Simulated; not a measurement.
# C₂H₅I: single points with varied inputs

How do the results and run time of C₂H₅I respond when the settings are drawn wide?

Program: an electronic-structure code, Gaussian basis. Level of theory: the settings change from run to run. These are calculated values, not measurements.

## Step 1: The geometry

The structure was relaxed beforehand with PBE0-D4 in a triple-zeta def2 set. I takes a core potential in def2 sets; no spin-orbit term is included.

SMILES `CCI`, 8 atoms, charge 0, spin multiplicity 1.

Atoms are counted from 1 here; the program's logs count them from 0.

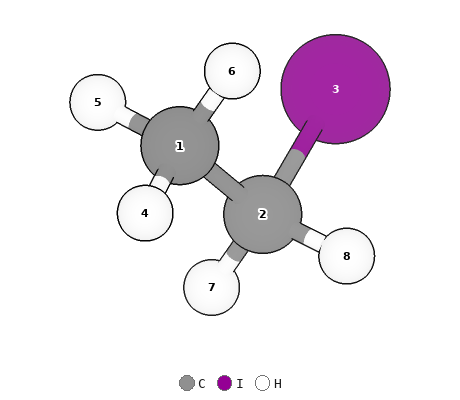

The geometry (carbon grey, iodine purple, hydrogen white); atoms are numbered from 1 in the order of the file.

As a file:

```xyz
8
C2H5I
C    -0.4887    0.5750   -0.3067
C     0.2642   -0.6410    0.1670
I     2.1271   -0.1232    1.1049
H    -1.4273    0.2613   -0.7759
H     0.0860    1.1393   -1.0425
H    -0.7303    1.2431    0.5212
H     0.5403   -1.3080   -0.6468
H    -0.2791   -1.2037    0.9230
```

## Step 2: wB97X-V/def2-TZVP

Set apart from the defaults: charge +1, multiplicity 2, relativity set to scalar.

in.yaml

```yaml
crystal:
  periodic: [false, false, false]
  atoms:
    - {symbol: C, position_ang: [-0.488708, 0.575010, -0.306725]}
    - {symbol: C, position_ang: [0.264164, -0.640990, 0.166960]}
    - {symbol: I, position_ang: [2.127064, -0.123173, 1.104941]}
    - {symbol: H, position_ang: [-1.427344, 0.261341, -0.775894]}
    - {symbol: H, position_ang: [0.085958, 1.139334, -1.042495]}
    - {symbol: H, position_ang: [-0.730281, 1.243071, 0.521161]}
    - {symbol: H, position_ang: [0.540303, -1.307952, -0.646807]}
    - {symbol: H, position_ang: [-0.279055, -1.203741, 0.922958]}
basis:
  gaussian: {orbitals: def2-TZVP}
total_charge: 1
magnetization: {spin_polarized: true, initial_magnetization: 1}
hamiltonian: {xc: {name: wB97X-V}, pseudopotentials: {relativity: scalar}}
output: {forces: true}
```

Started as:

```sh
$ dft run in.yaml --threads 4 --pin off --events-out ev --progress --plain --max-ram 10444MiB
```

The program printed:

```text
Functional definition: wB97X-V
  name "wB97X-V"
  cite "Mardirossian & Head-Gordon, Phys. Chem. Chem. Phys. 16, 9904 (2014) doi:10.1039/C3CP54374A"
  cite "Becke, J. Chem. Phys. 107, 8554 (1997) doi:10.1063/1.475007"
  cite "Vydrov & Van Voorhis, J. Chem. Phys. 133, 244103 (2010) doi:10.1063/1.3521275"
  parameter omega = 0.3/bohr
  parameter cx = 0.167
  parameter cx1 = 0.603
  parameter cx2 = 1.194
  parameter css0 = 0.556
  parameter css1 = -0.257
  parameter cos0 = 1.219
  parameter cos1 = -1.850
  parameter b = 6.0
  parameter c = 0.01
  exchange = spin_sum(e_x_unif_sr(omega)*poly(b97_u_x, 1 - cx, cx1, cx2)) + cx*exact_x_sr(omega) + exact_x_lr(omega)
  correlation = spin_sum(e_c_pw_same_spin*poly(b97_u_same, css0, css1))
      + integral(e_c_pw_opposite_spin*poly(b97_u_opposite, cos0, cos1)) + vv10(b, c)
969 factors; their error is unknown
256 factors; integrals over basis functions are off by at most 3.8e-5 eV
mean field evaluation 1: about -10239.3043 eV, gradient 4.2e1 eV
mean field evaluation 2: about -10240.2919 eV, gradient 3.9e1 eV
mean field evaluation 4: about -10247.6934 eV, gradient 2.0e0 eV
mean field evaluation 8: about -10247.7308 eV, gradient 8.7e-2 eV
mean field evaluation 16: about -10247.8923 eV, gradient 1.2e-3 eV
mean field evaluation 32: about -10247.8923 eV, gradient 1.2e-5 eV
mean field -10247.89228684 eV, -376.6030952706 hartree, gradient 1.6e-6 eV, S^2 0.753150; 2 other end points of the search recorded, 0 dependent functions left out
the calculation of the forces begins
reference -10247.89228533 eV, -376.6030952150 hartree; 21, 20 occupied and 121, 122 virtual orbitals, 969 factors
Total energy: -10247.89228533 eV, -376.6030952150 hartree
Relativity: scalar
Atom 0 at    -0.488708     0.575010    -0.306725 Å, force     0.134599     0.463772     0.039442 eV/Å
Atom 1 at     0.264164    -0.640990     0.166960 Å, force    -0.499337     0.269010    -0.278481 eV/Å
Atom 2 at     2.127064    -0.123173     1.104941 Å, force    -0.048182    -0.148441    -0.015280 eV/Å
Atom 3 at    -1.427344     0.261341    -0.775894 Å, force     0.073568    -0.132080     0.047187 eV/Å
Atom 4 at     0.085958     1.139334    -1.042495 Å, force    -0.045312     0.003918    -0.085405 eV/Å
Atom 5 at    -0.730281     1.243071     0.521161 Å, force    -0.095589     0.010340     0.010916 eV/Å
Atom 6 at     0.540303    -1.307952    -0.646807 Å, force     0.316488    -0.242958    -0.005510 eV/Å
Atom 7 at    -0.279055    -1.203741     0.922958 Å, force     0.163767    -0.223561     0.287130 eV/Å
Dipole moment:    -0.330997    -0.119886    -0.164808 e Å
```

Run time: 19 s. Hardware: 4 threads of Arm Neoverse V2, shared host; peak memory 0.65 GiB.

Largest force 0.632 eV/Å, ⟨S²⟩ 0.753.

## Step 3: B2PLYP/def2-mTZVP

This run has multiplicity 3, the search for lower states set to full.

Changes to in.yaml since step 2:

```diff
@@ -12,6 +12,6 @@
 basis:
-  gaussian: {orbitals: def2-TZVP}
-total_charge: 1
-magnetization: {spin_polarized: true, initial_magnetization: 1}
-hamiltonian: {xc: {name: wB97X-V}, pseudopotentials: {relativity: scalar}}
+  gaussian: {orbitals: def2-mTZVP}
+magnetization: {spin_polarized: true, initial_magnetization: 2}
+hamiltonian: {xc: {name: B2PLYP}}
+scf: {lower_state_search: full}
 output: {forces: true}
```

The command is unchanged.

The program printed:

```text
Functional definition: B2PLYP
  name "B2PLYP"
  cite "Grimme, J. Chem. Phys. 124, 034108 (2006) doi:10.1063/1.2148954"
  cite "Becke, Phys. Rev. A 38, 3098 (1988) doi:10.1103/PhysRevA.38.3098"
  cite "Lee, Yang & Parr, Phys. Rev. B 37, 785 (1988) doi:10.1103/PhysRevB.37.785"
  parameter a = 0.53
  parameter c = 0.27
  exchange = (1 - a)*b88_x + a*exact_x
  correlation = (1 - c)*lyp_c + c*(mp2_os + mp2_ss)
868 factors; integrals over basis functions are off by at most 1.0e-3 eV
mean field evaluation 1: about -10230.1714 eV, gradient 3.5e1 eV
mean field evaluation 2: about -10230.3179 eV, gradient 3.5e1 eV
mean field evaluation 4: about -10236.2287 eV, gradient 3.2e0 eV
mean field evaluation 8: about -10236.3150 eV, gradient 4.2e-1 eV
mean field evaluation 16: about -10236.3185 eV, gradient 6.1e-4 eV
mean field evaluation 32: about -10236.3076 eV, gradient 1.0e0 eV
mean field evaluation 64: about -10236.2944 eV, gradient 4.4e-1 eV
mean field evaluation 96: about -10236.3185 eV, gradient 4.4e-2 eV
mean field evaluation 128: about -10236.3139 eV, gradient 5.3e-1 eV
mean field evaluation 160: about -10236.2968 eV, gradient 2.5e-2 eV
mean field evaluation 192: about -10236.3174 eV, gradient 2.3e-1 eV
mean field -10236.31854600 eV, -376.1777681395 hartree, gradient 2.2e-8 eV, S^2 2.009190; 10 other end points of the search recorded, 0 dependent functions left out
6 core orbitals not correlated: weight in the atoms' cores, before any rotation towards them, 1.000 or more for the frozen orbitals, at most 0.000 for the correlated occupied ones
reference -10236.31870165 eV, -376.1777738595 hartree; 16, 14 occupied and 67, 69 virtual orbitals, 868 factors
second order -13.86077468 eV of doubles, -0.00000000 eV of singles
the calculation of the forces begins
Total energy: -10240.06111081 eV, -376.3153048596 hartree
Atom 0 at    -0.488708     0.575010    -0.306725 Å, force    -0.414800    -0.240279    -0.200611 eV/Å
Atom 1 at     0.264164    -0.640990     0.166960 Å, force    -3.626621    -0.687722    -1.847262 eV/Å
Atom 2 at     2.127064    -0.123173     1.104941 Å, force     4.141415     1.066671     2.090843 eV/Å
Atom 3 at    -1.427344     0.261341    -0.775894 Å, force     0.006479     0.320084    -0.017830 eV/Å
Atom 4 at     0.085958     1.139334    -1.042495 Å, force    -0.011275     0.035599    -0.008551 eV/Å
Atom 5 at    -0.730281     1.243071     0.521161 Å, force    -0.011540     0.035651    -0.008091 eV/Å
Atom 6 at     0.540303    -1.307952    -0.646807 Å, force     0.007632    -0.271279    -0.099034 eV/Å
Atom 7 at    -0.279055    -1.203741     0.922958 Å, force    -0.091290    -0.258725     0.090537 eV/Å
Dipole moment:    -0.138756    -0.045233    -0.069420 e Å
```

Run time: 14 s. Hardware: 4 threads of Arm Neoverse V2, shared host.

Largest force 4.760 eV/Å, dipole 0.78 D, ⟨S²⟩ 2.009.

## Step 4: wB97X-V/def2-mTZVPP

Options: atoms shaken by 0.15 Å, finite nuclei, a point charge of 2.00 e beside it.

in.yaml

```yaml
crystal:
  periodic: [false, false, false]
  atoms:
    - {symbol: C, position_ang: [-0.665658, 0.440984, -0.168388]}
    - {symbol: C, position_ang: [0.106096, -0.804856, 0.241075]}
    - {symbol: I, position_ang: [2.126091, -0.402962, 1.094114]}
    - {symbol: H, position_ang: [-1.302963, 0.540552, -0.768682]}
    - {symbol: H, position_ang: [-0.309820, 0.787521, -0.961877]}
    - {symbol: H, position_ang: [-0.434252, 1.151613, 0.254073]}
    - {symbol: H, position_ang: [0.701288, -1.269612, -0.389970]}
    - {symbol: H, position_ang: [-0.271389, -1.228830, 0.913673]}
basis:
  gaussian: {orbitals: def2-mTZVPP, nuclear_model: gaussian, point_charges: [{charge: 2.00, position_ang: [7.082, -0.104, -0.593]}]}
hamiltonian: {xc: {name: wB97X-V}}
output: {forces: true}
```

The command is unchanged.

The program printed:

```text
Functional definition: wB97X-V
  name "wB97X-V"
  cite "Mardirossian & Head-Gordon, Phys. Chem. Chem. Phys. 16, 9904 (2014) doi:10.1039/C3CP54374A"
  cite "Becke, J. Chem. Phys. 107, 8554 (1997) doi:10.1063/1.475007"
  cite "Vydrov & Van Voorhis, J. Chem. Phys. 133, 244103 (2010) doi:10.1063/1.3521275"
  parameter omega = 0.3/bohr
  parameter cx = 0.167
  parameter cx1 = 0.603
  parameter cx2 = 1.194
  parameter css0 = 0.556
  parameter css1 = -0.257
  parameter cos0 = 1.219
  parameter cos1 = -1.850
  parameter b = 6.0
  parameter c = 0.01
  exchange = spin_sum(e_x_unif_sr(omega)*poly(b97_u_x, 1 - cx, cx1, cx2)) + cx*exact_x_sr(omega) + exact_x_lr(omega)
  correlation = spin_sum(e_c_pw_same_spin*poly(b97_u_same, css0, css1))
      + integral(e_c_pw_opposite_spin*poly(b97_u_opposite, cos0, cos1)) + vv10(b, c)
919 factors; integrals over basis functions are off by at most 1.1e-3 eV
218 factors; integrals over basis functions are off by at most 3.6e-5 eV
mean field evaluation 1: about -10244.6410 eV, gradient 3.6e1 eV
mean field evaluation 2: about -10246.2191 eV, gradient 2.2e1 eV
mean field evaluation 4: about -10247.2026 eV, gradient 1.2e0 eV
mean field evaluation 8: about -10247.3674 eV, gradient 7.3e-2 eV
mean field evaluation 16: about -10247.3674 eV, gradient 4.0e-5 eV
mean field -10247.36739362 eV, -376.5838058004 hartree, gradient 4.0e-5 eV, S^2 0.000000; 0 other end points of the search recorded, 0 dependent functions left out
the calculation of the forces begins
reference -10247.36739207 eV, -376.5838057434 hartree; 21, 21 occupied and 78, 78 virtual orbitals, 919 factors
Total energy: -10247.36739207 eV, -376.5838057434 hartree
Atom 0 at    -0.665658     0.440984    -0.168388 Å, force     5.297699   -14.798272     4.597659 eV/Å
Atom 1 at     0.106096    -0.804856     0.241075 Å, force     3.191753     9.582740    -6.928721 eV/Å
Atom 2 at     2.126091    -0.402962     1.094114 Å, force     0.582026     0.851521     0.865804 eV/Å
Atom 3 at    -1.302963     0.540552    -0.768682 Å, force   -13.161604    -0.612219    -6.671099 eV/Å
Atom 4 at    -0.309820     0.787521    -0.961877 Å, force     6.475725     2.570311    -7.524324 eV/Å
Atom 5 at    -0.434252     1.151613     0.254073 Å, force     2.763440    12.821083     9.620274 eV/Å
Atom 6 at     0.701288    -1.269612    -0.389970 Å, force     0.705103    -3.174134    -4.103815 eV/Å
Atom 7 at    -0.271389    -1.228830     0.913673 Å, force    -5.621709    -7.225648    10.066569 eV/Å
Dipole moment:    -0.870052     0.002962    -0.325186 e Å
```

Wall time 4 s (4 threads of Arm Neoverse V2, shared host).

Largest force 16.377 eV/Å, dipole 4.46 D.

## Step 5: B2GP-PLYP/def2-SVP

Options: multiplicity 3, atoms shaken by 0.08 Å, a point charge of 2.00 e beside it.

in.yaml

```yaml
crystal:
  periodic: [false, false, false]
  atoms:
    - {symbol: C, position_ang: [-0.404432, 0.557768, -0.268535]}
    - {symbol: C, position_ang: [0.254656, -0.811457, 0.122596]}
    - {symbol: I, position_ang: [2.177386, -0.114422, 1.079992]}
    - {symbol: H, position_ang: [-1.417293, 0.212523, -0.687702]}
    - {symbol: H, position_ang: [-0.061488, 1.096211, -1.102908]}
    - {symbol: H, position_ang: [-0.765638, 1.287238, 0.580480]}
    - {symbol: H, position_ang: [0.578649, -1.268480, -0.618422]}
    - {symbol: H, position_ang: [-0.095205, -1.151734, 0.778537]}
basis:
  gaussian: {orbitals: def2-SVP, point_charges: [{charge: 2.00, position_ang: [5.737, -0.152, 0.112]}]}
magnetization: {spin_polarized: true, initial_magnetization: 2}
hamiltonian: {xc: {name: B2GP-PLYP}}
```

Launched as before.

The program printed:

```text
Functional definition: B2GP-PLYP
  name "B2GP-PLYP"
  cite "Karton, Tarnopolsky, Lamère, Schatz & Martin, J. Phys. Chem. A 112, 12868 (2008) doi:10.1021/jp801805p"
  cite "Becke, Phys. Rev. A 38, 3098 (1988) doi:10.1103/PhysRevA.38.3098"
  cite "Lee, Yang & Parr, Phys. Rev. B 37, 785 (1988) doi:10.1103/PhysRevB.37.785"
  parameter a = 0.65
  parameter c = 0.36
  exchange = (1 - a)*b88_x + a*exact_x
  correlation = (1 - c)*lyp_c + c*(mp2_os + mp2_ss)
882 factors; integrals over basis functions are off by at most 1.0e-3 eV
mean field evaluation 1: about -10227.4020 eV, gradient 2.4e1 eV
mean field evaluation 2: about -10227.5175 eV, gradient 2.4e1 eV
mean field evaluation 4: about -10230.7108 eV, gradient 2.5e0 eV
mean field evaluation 8: about -10230.8062 eV, gradient 2.3e-1 eV
mean field evaluation 16: about -10230.8110 eV, gradient 2.0e-2 eV
mean field evaluation 32: about -10230.8112 eV, gradient 1.9e-5 eV
mean field -10230.81120374 eV, -375.9753770445 hartree, gradient 6.8e-6 eV, S^2 2.011388; 4 other end points of the search recorded, 0 dependent functions left out
6 core orbitals not correlated: weight in the atoms' cores, before any rotation towards them, 1.000 or more for the frozen orbitals, at most 0.000 for the correlated occupied ones
reference -10230.81131030 eV, -375.9753809607 hartree; 16, 14 occupied and 57, 59 virtual orbitals, 882 factors
second order -12.13618186 eV of doubles, -0.00000000 eV of singles
Total energy: -10235.18033577 eV, -376.1359396853 hartree
```

Wall time 3 s (4 threads of Arm Neoverse V2, shared host).

⟨S²⟩ 2.011.

## Step 6: RPBE/def2-mTZVP

Set apart from the defaults: atoms shaken by 0.03 Å, relativity set to scalar.

in.yaml

```yaml
crystal:
  periodic: [false, false, false]
  atoms:
    - {symbol: C, position_ang: [-0.542653, 0.530107, -0.370093]}
    - {symbol: C, position_ang: [0.222625, -0.681768, 0.133824]}
    - {symbol: I, position_ang: [2.125631, -0.101583, 1.128216]}
    - {symbol: H, position_ang: [-1.416314, 0.330221, -0.760973]}
    - {symbol: H, position_ang: [0.121141, 1.136633, -1.041424]}
    - {symbol: H, position_ang: [-0.734766, 1.256065, 0.485664]}
    - {symbol: H, position_ang: [0.544158, -1.283602, -0.665339]}
    - {symbol: H, position_ang: [-0.326437, -1.204902, 0.896183]}
basis:
  gaussian: {orbitals: def2-mTZVP}
hamiltonian: {xc: {name: RPBE}, pseudopotentials: {relativity: scalar}}
output: {forces: true}
```

The command is unchanged.

The program printed:

```text
Functional definition: RPBE
  name "RPBE"
  cite "Hammer, Hansen & Nørskov, Phys. Rev. B 59, 7413 (1999) doi:10.1103/PhysRevB.59.7413"
  cite "Perdew, Burke & Ernzerhof, Phys. Rev. Lett. 77, 3865 (1996) doi:10.1103/PhysRevLett.77.3865"
  parameter kappa = 0.804
  parameter beta = 0.06672455060314922
  exchange = rpbe_x(kappa = kappa, mu = beta*pi^2/3)
  correlation = pbe_c(beta = beta)
901 factors; their error is unknown
mean field evaluation 1: about -10244.2728 eV, gradient 7.1e1 eV
mean field evaluation 2: about -10210.8214 eV, gradient 1.2e2 eV
mean field evaluation 4: about -10256.7092 eV, gradient 1.0e1 eV
mean field evaluation 8: about -10256.9693 eV, gradient 4.2e-1 eV
mean field evaluation 16: about -10256.9697 eV, gradient 3.0e-5 eV
mean field -10256.96968264 eV, -376.9366834133 hartree, gradient 3.0e-5 eV, S^2 0.000000; 0 other end points of the search recorded, 0 dependent functions left out
the calculation of the forces begins
reference -10256.96972035 eV, -376.9366847990 hartree; 21, 21 occupied and 68, 68 virtual orbitals, 901 factors
Total energy: -10256.96972035 eV, -376.9366847990 hartree
Relativity: scalar
Atom 0 at    -0.542653     0.530107    -0.370093 Å, force     5.506989     3.024068     3.154179 eV/Å
Atom 1 at     0.222625    -0.681768     0.133824 Å, force    -0.189943     1.473408     0.688862 eV/Å
Atom 2 at     2.125631    -0.101583     1.128216 Å, force    -0.177579    -0.070939    -0.067546 eV/Å
Atom 3 at    -1.416314     0.330221    -0.760973 Å, force    -4.778171    -1.399823    -2.509868 eV/Å
Atom 4 at     0.121141     1.136633    -1.041424 Å, force    -0.647080    -0.479208    -0.017089 eV/Å
Atom 5 at    -0.734766     1.256065     0.485664 Å, force     0.061616    -0.727401    -0.594461 eV/Å
Atom 6 at     0.544158    -1.283602    -0.665339 Å, force     0.426655    -1.220045    -1.022844 eV/Å
Atom 7 at    -0.326437    -1.204902     0.896183 Å, force    -0.202487    -0.600060     0.368766 eV/Å
Dipole moment:    -0.374009    -0.067429    -0.194143 e Å
```

Wall time 0.7 s (4 threads of Arm Neoverse V2, shared host).

Largest force 7.030 eV/Å, dipole 2.05 D.

## Step 7: rPW86-PBE/ANO-RCC-VTZP

Set apart from the defaults: charge -1, multiplicity 2, coordinates scaled by 1.05, D3(BJ) with three-body dispersion, the search for lower states set to off.

in.yaml

```yaml
crystal:
  periodic: [false, false, false]
  atoms:
    - {symbol: C, position_ang: [-0.513143, 0.603760, -0.322062]}
    - {symbol: C, position_ang: [0.277372, -0.673040, 0.175308]}
    - {symbol: I, position_ang: [2.233417, -0.129332, 1.160188]}
    - {symbol: H, position_ang: [-1.498711, 0.274408, -0.814688]}
    - {symbol: H, position_ang: [0.090256, 1.196301, -1.094620]}
    - {symbol: H, position_ang: [-0.766795, 1.305225, 0.547219]}
    - {symbol: H, position_ang: [0.567318, -1.373350, -0.679147]}
    - {symbol: H, position_ang: [-0.293008, -1.263928, 0.969106]}
basis:
  gaussian: {orbitals: ANO-RCC-VTZP}
total_charge: -1
magnetization: {spin_polarized: true, initial_magnetization: 1}
hamiltonian: {xc: {name: rPW86-PBE}, dispersion: d3bjatm}
scf: {lower_state_search: off}
output: {forces: true}
```

Launched as before.

The program printed:

```text
Functional definition: rPW86-PBE
  name "rPW86-PBE"
  cite "Murray, Lee & Langreth, J. Chem. Theory Comput. 5, 2754 (2009) doi:10.1021/ct900365q"
  cite "Perdew, Burke & Ernzerhof, Phys. Rev. Lett. 77, 3865 (1996) doi:10.1103/PhysRevLett.77.3865"
  parent pbe
  exchange = rpw86_x
  correlation = pbe_c
these checks for a lower state are left out or cut short: stability, starts, cluster_reference, orbital_swaps, neighbouring_geometries, increment
1323 factors; their error is unknown
mean field evaluation 1: about -195828.6484 eV, gradient 3.1e1 eV
mean field evaluation 2: about -195811.7034 eV, gradient 6.0e1 eV
mean field evaluation 4: about -195833.1373 eV, gradient 8.5e0 eV
mean field evaluation 8: about -195833.5536 eV, gradient 2.1e-1 eV
mean field evaluation 16: about -195833.5263 eV, gradient 5.6e-4 eV
mean field -195833.52627367 eV, -7196.7493498256 hartree, gradient 3.4e-6 eV, S^2 0.751319; 0 other end points of the search recorded, 0 dependent functions left out
the calculation of the forces begins
reference -195833.52638950 eV, -7196.7493540824 hartree; 36, 35 occupied and 162, 163 virtual orbitals, 1323 factors
Total energy: -195833.67688478 eV, -7196.7548846820 hartree
Relativity: scalar
Atom 0 at    -0.513143     0.603760    -0.322062 Å, force    -0.442331    -0.157484    -0.220434 eV/Å
Atom 1 at     0.277372    -0.673040     0.175308 Å, force    -2.141111    -0.847653    -1.061269 eV/Å
Atom 2 at     2.233417    -0.129332     1.160188 Å, force     1.409756     0.495946     0.702919 eV/Å
Atom 3 at    -1.498711     0.274408    -0.814688 Å, force     1.292365     0.564474     0.637200 eV/Å
Atom 4 at     0.090256     1.196301    -1.094620 Å, force    -0.598207    -0.715135     0.881258 eV/Å
Atom 5 at    -0.766795     1.305225     0.547219 Å, force     0.338847    -0.834221    -0.913898 eV/Å
Atom 6 at     0.567318    -1.373350    -0.679147 Å, force    -0.392040     0.805856     0.872943 eV/Å
Atom 7 at    -0.293008    -1.263928     0.969106 Å, force     0.532721     0.688216    -0.898720 eV/Å
Dipole moment:     0.635419     0.429565     0.303141 e Å
Checks for a lower state left out: stability, starts, cluster_reference, orbital_swaps, neighbouring_geometries, increment
```

It took 11 s on 4 threads of Arm Neoverse V2, shared host; peak memory 0.37 GiB.

Largest force 2.536 eV/Å, ⟨S²⟩ 0.751.

[end of part 1 of 2]
